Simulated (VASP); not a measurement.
# Which axis? Three views of TaSe₂

TaSe₂ in the trigonal space group P3̄m1; a = 3.427 Å and c = 6.319 Å. The picture shows the structure after relaxing cell and atoms with PBEsol in VASP.

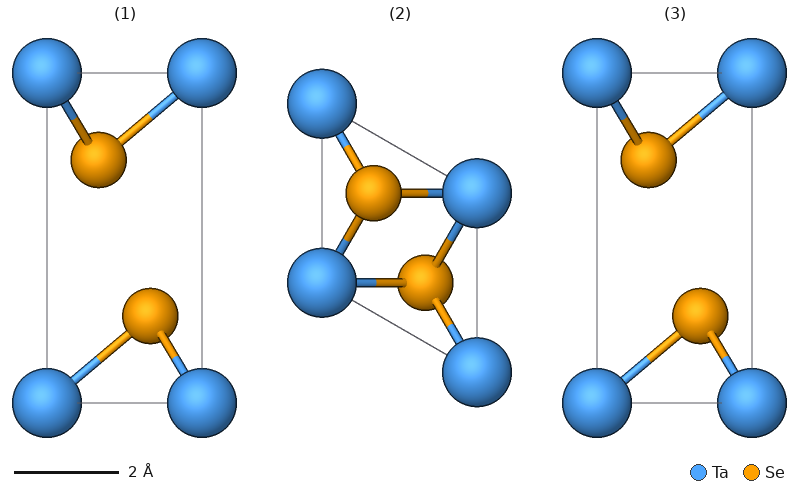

## Questions

1. Which panel looks down c?

## Answers

1. Panel (2). Down c the outline of a hexagonal cell is a rhombus with angles of 60° and 120°, 3.43 Å on a side. The other two show rectangles of 2.97 by 6.32 Å, since a and b make an angle of 120° and so one of them is seen foreshortened.

Atoms that lie behind one another merge in such a view: the 10 balls drawn show at 6 places down a, 6 places down b and 6 places down c.

Run time: 6.5 min on 4 MPI ranks of AMD EPYC 7R13 (Zen 3), shared host (VASP, cell relaxation, PBEsol, TaSe2, 3 atoms, k-mesh 10×10×6, cutoff 450 eV).
